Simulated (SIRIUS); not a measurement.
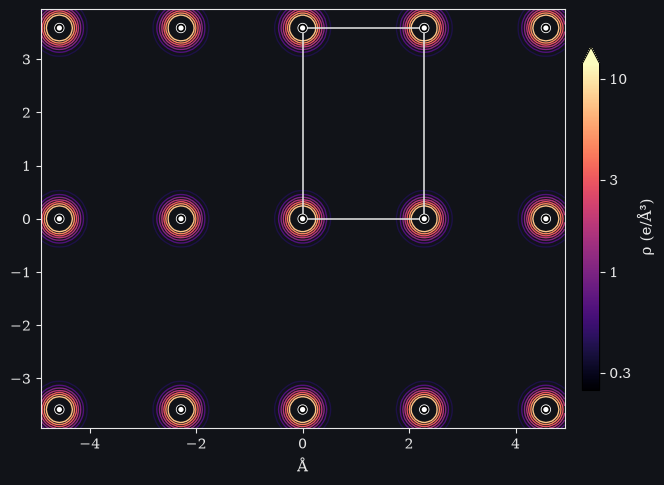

Figure. Be. Total electron density on the (010) plane of the conventional cell. Circles mark the nuclei in the plane (Be).

Space group P6₃/mmc.

All numbers below come from Kohn-Sham DFT of a periodic cell, BPBE, all-electron FP-LAPW in SIRIUS 7.12.0.

```yaml
crystal:
  lattice:
    - [2.28530, 0.00000, 0.00000]
    - [-1.14265, 1.97913, 0.00000]
    - [0.00000, 0.00000, 3.58420]
  atoms:
    - { symbol: Be, position: [0.66667, 0.33333, 0.75000] }
    - { symbol: Be, position: [0.33333, 0.66667, 0.25000] }
```

> What does the map show?

- Atoms in the plane: Be.
- Atoms just off the plane (Be, 0.7 Å away) can leave unmarked features too.
- Be–Be (2.29 Å): ρ is about 0.26 e/Å³ halfway.
- Between the atoms the lowest density in this plane is 0.24 e/Å³.

A run of the BPBE band structure behind this (2 atoms in its input) took 21 s on one thread of AMD EPYC 7B13 (Zen 3). The host was shared with other jobs.
